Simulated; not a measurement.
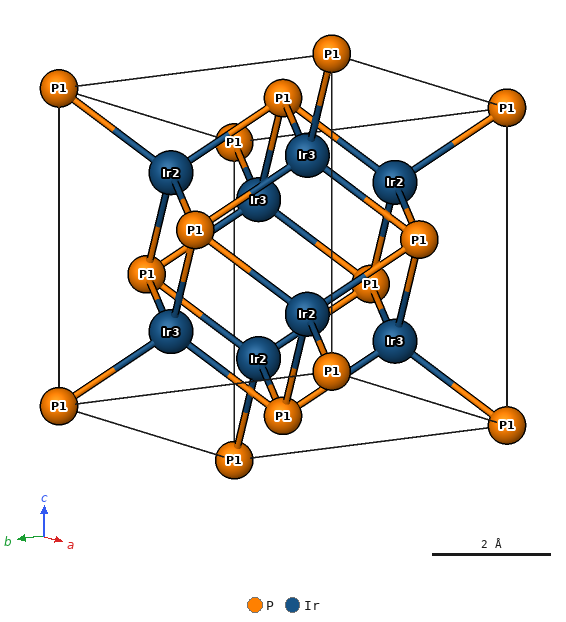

**Figure 1.** The structure (ball-and-stick view of the cell 4 times as large as that of the calculation, set on its symmetry axes, seen at an oblique angle; atoms are numbered from 1 in the order of the input). An atom can appear more than once, as a periodic image.

**Ir$_{2}$P: single-point calculation**

System: Ir$_{2}$P (3 atoms in the cell).
Method: DFT PBE, scalar-relativistic, plane waves, PAW, no spin polarisation.

The structure derives from an entry of the Crystallography Open Database. It belongs to a series of runs on one base structure; here: bands on a fine mesh, Fermi surface. Figures and captions count atoms from 1; the log counts them from 0 in places.

### Input
```yaml
crystal:
  lattice:
    - [0.0, 2.7675005148, 2.7675005148]
    - [2.7675005148, 0.0, 2.7675005148]
    - [2.7675005148, 2.7675005148, 0.0]
  atoms:
    - { symbol: P, position: [0.0, 0.0, 0.0] }
    - { symbol: Ir, position: [0.25, 0.25, 0.25] }
    - { symbol: Ir, position: [0.75, 0.75, 0.75] }
basis:
  ecutwfc: 420
  ecutrho_ratio: 4
kpoints:
  mp_grid: { grid: [10, 10, 10] }
hamiltonian:
  xc: pbe
scf:
  occupations: { method: gaussian, width: 0.05 }
output:
  forces: true
  stress: true
  eigenvalues: true
  eigenstates:
    nscf_kmesh: { grid: [18, 18, 18] }
    de_dk: true
    e_range: [-2.5, 2.5]
  write_density: true
  write_potential: true
  elf: true
  volumetric_format: npy
```

Command:
```bash
dft run input.yaml --threads 4 --pin off --max-ram 9216MiB --backend cpu --events-out ev --progress --plain --runs-dir out
```

### Log
```
Engine: dft, x86_64-unknown-linux-gnu
Pseudopotentials: kind: paw
Pseudopotential: P, paw, valence charge 5, recommended cutoff 420 eV (normal), P.paw
Pseudopotential: Ir, paw, valence charge 17, recommended cutoff 420 eV (normal), Ir.paw
Functional definition: PBE
  parameter kappa = 0.804
  parameter beta = 0.06672455060314922
  exchange = pbe_x(kappa = kappa, mu = beta*pi^2/3)
  correlation = pbe_c(beta = beta)
Crystal: 3 atoms, lattice volume = 42.393 Å³
Basis set: ecut = 420 eV, 869 PW (Γ), exchange–correlation on 54×54×54 points (8 copies of the dense FFT grid, shifted against one another)
Bands: 24, of which v1, the nominal top of the filled ones, is band 20 counted from 1 (19 counted from 0)
Symmetry: 48 space group operations
Space group: Fm-3m (ITA 225), of the structure as read, at distance tolerance 3.5e-5 Å
k-points: 47 of 1000
Non-local potential: P, projectors of the file, l = 0: 2, l = 1: 2, l = 2: 2
Non-local potential: Ir, projectors of the file, l = 0: 3, l = 1: 2, l = 2: 2, l = 3: 1
PAW form: soft (Blöchl's): semilocal exchange-correlation on the pseudo side does not see the compensation charge
PAW one-centre angular grid: P, 110 points (default); XC on 64 Gauss nodes
PAW one-centre angular grid: Ir, 590 points (default); XC on 64 Gauss nodes
Initial density: superposition of atomic densities (neutral atoms: chi_scale 0, normalization atom), corrected by the library's trained network
Initial wavefunctions: pseudopotential atomic-orbital guess
Functional: x = pbe(κ = 0.804, μ = 0.2195149727645171), c = pbe(β = 0.06672455060314922)
SCF iter   1: F=—  HF=-24627.464757 eV  |F-HF|=—  |Δ(HF+E_count)|=         —  Δρ=3.70e-3  dr2=2.51e-3  ethr=1.77e-3  ⟨swp⟩=5.8  Hψ=4907  notcnv=0
preconditioner: auto → none  [insulator: Δε(μ)=0.158 eV  Ē_g=8.598 eV  σ=0.050 eV  W_gap=0.97  n_scr=14 (ndim 8)  ℏωp=27.4 eV  f_vac=0.002  D(μ)=0.15/eV (n_scr^D=0)  ε∞_Penn≈11.1]
SCF iter   2: F=—  HF=-24627.465428 eV  |F-HF|=—  |Δ(HF+E_count)|=   6.71e-4  Δρ=1.69e-3  dr2=2.46e-4  ethr=6.42e-6  ⟨swp⟩=2.0  Hψ=2047  notcnv=0
SCF iter   3: F=—  HF=-24627.465698 eV  |F-HF|=—  |Δ(HF+E_count)|=   2.70e-4  Δρ=5.11e-4  dr2=2.79e-5  ethr=6.30e-7  ⟨swp⟩=2.4  Hψ=1843  notcnv=0
SCF iter   4: F=—  HF=-24627.465728 eV  |F-HF|=—  |Δ(HF+E_count)|=   3.05e-5  Δρ=5.37e-5  dr2=6.33e-7  ethr=7.16e-8  ⟨swp⟩=2.0  Hψ=1596  notcnv=0
SCF iter   5: F=—  HF=-24627.465732 eV  |F-HF|=—  |Δ(HF+E_count)|=   3.73e-6  Δρ=5.91e-6  dr2=1.77e-8  ethr=1.62e-9  ⟨swp⟩=2.3  Hψ=1737  notcnv=0
SCF iter   6: F=—  HF=-24627.465732 eV  |F-HF|=—  |Δ(HF+E_count)|=   2.75e-9  Δρ=2.29e-6  dr2=2.20e-9  ethr=4.53e-11  ⟨swp⟩=2.1  Hψ=1634  notcnv=0
SCF iter   7: F=—  HF=-24627.465732 eV  |F-HF|=—  |Δ(HF+E_count)|=  4.87e-10  Δρ=5.99e-7  dr2=1.63e-10  ethr=5.64e-12  ⟨swp⟩=2.0  Hψ=1464  notcnv=0
SCF iter   8: F=-24627.465732 eV  HF=-24627.465732 eV  |F-HF|=2.18e-11  |Δ(HF+E_count)|=  4.73e-11  Δρ=3.08e-8  dr2=3.30e-13  ethr=1.00e-12  ⟨swp⟩=5.5  Hψ=5623  notcnv=0
SCF 1 converged in 8 iterations: F = -24627.465732 eV  dr2 = 3.30e-13
  greatest PAW one-centre occupation: 1.000 electrons in one spin orbital (limit 2), on the Ir atom at site 2 (counted from 0), in its partial waves of l = 0
NSCF: frozen V_eff on 195 k-points
SCF converged after 8 iterations
Free energy (F): -24627.465732 eV
Harris-Foulkes:  -24627.465732 eV  (|F-HF|=2.18e-11)
Internal energy: -24627.465546 eV  (E = F + TS)
E sigma→0 (E₀):  -24627.465639 eV
Entropy (-TS):   -0.000186 eV (-0.062 meV/atom)
Fermi energy:    20.753538 eV
--- Per-component energies (eV) ---
  E_band       = -258.041713
  E_kinetic    = 1331.010711
  E_local      = -2866.420701  (includes V_loc(G=0)·N_el)
  E_nonlocal   = 177.203277
  E_hartree    = 1120.041679
  E_xc         = -601.918514
  E_vxc        = -667.015483  (∫ρ·V_xc dr)
  E_paw        = -19017.164634  (= ΣΔE_a)
  E_vpaw       = -472.903039  (= ΣTr[D̂ρ^β])
  E_aug_tail   = 0.000134  (compensation charges beyond the density's cutoff)
  E_ewald      = -4770.217497
  E_smearing   = -0.000186  (= −TS)
  E_closure    = -0.000000  (closes the sum)
  Σ components = -24627.465732   (vs F -24627.465732, Δ=0.00e0)
--- Forces (eV/Å), atoms counted from 1 ---
  atom   1  P     -0.00000000     0.00000000     0.00000000
  atom   2  Ir    -0.00000000    -0.00000000    -0.00000000
  atom   3  Ir     0.00000000    -0.00000000    -0.00000000
  max |Σ_I F_I| component: 5.09e-17 eV/Å
--- Stress (GPa, compression-positive) ---
        8.154563       0.000000      -0.000000
       -0.000000       8.154563       0.000000
       -0.000000       0.000000       8.154563
  P = ⅓ Tr σ = 8.1546 GPa (81.546 kbar)
--- Band table (eV; the first three rows and the last of 47) ---
  k-point 0: bands = ["-71.4336", "-71.3816", "-28.5093", "-28.5093", "-28.5093", "-28.2260", "-28.2260", "-28.2260", "6.2386", "13.1267", "13.1267", "13.1267", "14.7938", "14.7938", "20.1850", "20.1850", "20.1850", "21.1722", "22.3780", "22.3780", "25.1647", "25.1647", "25.1647", "25.7200"]
  k-point 1: bands = ["-71.4323", "-71.3829", "-28.5036", "-28.5027", "-28.5027", "-28.2344", "-28.2333", "-28.2333", "6.3664", "13.0742", "13.2121", "13.2121", "14.9062", "14.9062", "19.9120", "20.0119", "20.0119", "21.4955", "21.8588", "21.8588", "24.1709", "25.0568", "25.0568", "25.8921"]
  k-point 2: bands = ["-71.4286", "-71.3866", "-28.4866", "-28.4835", "-28.4835", "-28.2582", "-28.2543", "-28.2543", "6.7206", "12.9711", "13.4542", "13.4542", "15.2403", "15.2403", "19.2495", "19.5173", "19.5173", "20.8336", "20.8336", "22.0827", "22.5025", "25.0446", "25.0446", "26.3233"]
  k-point 46: bands = ["-71.4102", "-71.4049", "-28.5803", "-28.5652", "-28.4290", "-28.3189", "-28.1834", "-28.1732", "8.2636", "12.7006", "13.6560", "15.1507", "16.2394", "16.4611", "16.6260", "18.1122", "18.4446", "18.8358", "19.4022", "19.8640", "22.5557", "22.5694", "27.4622", "28.2571"]
--- Fermi surface from the table of eigenstates, both spin states counted (twice the sheets' area in a run without spin) ---
  How far the three rows differ hints at the mesh's error and does not bound it.
  reading                E - E_F (eV)   area (Å⁻²)  resistivity times mean free path along x, y, z (Ω·m²), under one mean free path over the surface
  by tetrahedra               -0.0177       33.520  9.1204e-16  9.1204e-16  9.1204e-16
  by the states' slopes  not read: the table lacks a row of a band that the level cuts (widen output.eigenstates.e_range, raise output.eigenstates.top_band)
  on every second point       -0.0423       33.418  9.1481e-16  9.1481e-16  9.1481e-16
```

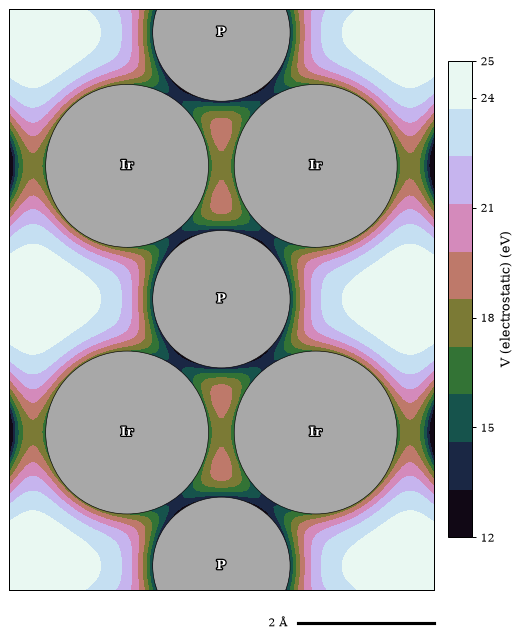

**Figure 2.** Electrostatic potential (local pseudopotential plus Hartree) felt by an electron on the (110) plane of the conventional cell. Grey discs, where drawn, cover atomic cores. Outside the cores the potential energy rises away from the atoms and is highest about 2.4 Å from the nearest atoms; outside the discs it spans about 12 eV, and its zero is arbitrary. The fields are those of the smooth PAW valence density.

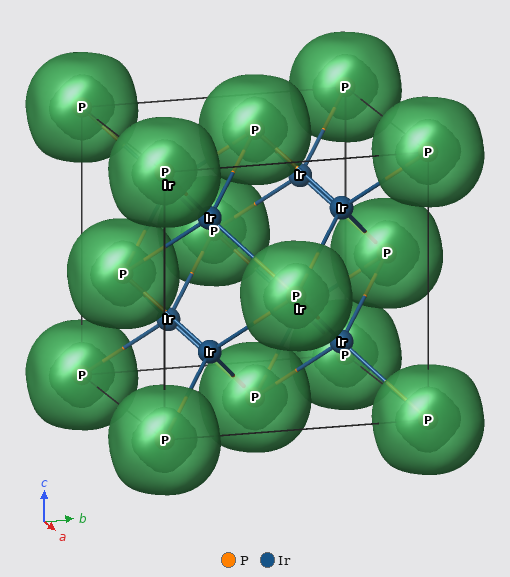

**Figure 3.** Isosurface of the electron localisation function at 0.5 (green), seen slightly off an axis. Only the valence region is drawn (cores and ρ < 0.01 e/Å³ removed). Sticks mark near contacts. The outline is the cell set on symmetry axes. Values along the shortest contacts: P–Ir (2.40 Å): the ELF is about 0.45 at the midpoint.

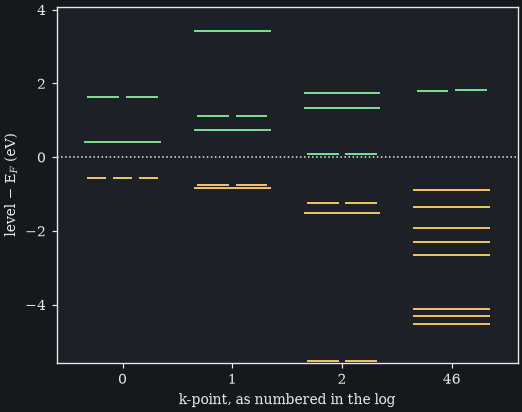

**Figure 4.** Kohn–Sham levels near the Fermi level (dotted) at the few k-points that the log prints; levels within 0.02 eV of each other stand side by side. The system is metallic on the full mesh.

### Summary

| quantity | value |
| --- | --- |
| outcome | converged |
| space group (tolerance 0.01 Å) | Fm-3m (225) |
| electrons treated | 39 |
| free energy | −24627.4657 eV |
| Fermi energy | 20.754 eV |
| gap on the k-point mesh | none (metallic) |
| pressure | 8.15 GPa |
| largest force (length of the vector) | under 0.001 eV/Å |
| hardware | 4 threads of AMD EPYC (Zen 5), 32 GiB of memory available, shared host |
| wall time | 1.4 s (CPU time 4.8 s) |
| peak memory | 0.44 GiB |

### Notes

Spin–orbit coupling is left out, which matters for Ir. The cell is under a pressure of 8.2 GPa at this level, so it is not at its equilibrium volume.
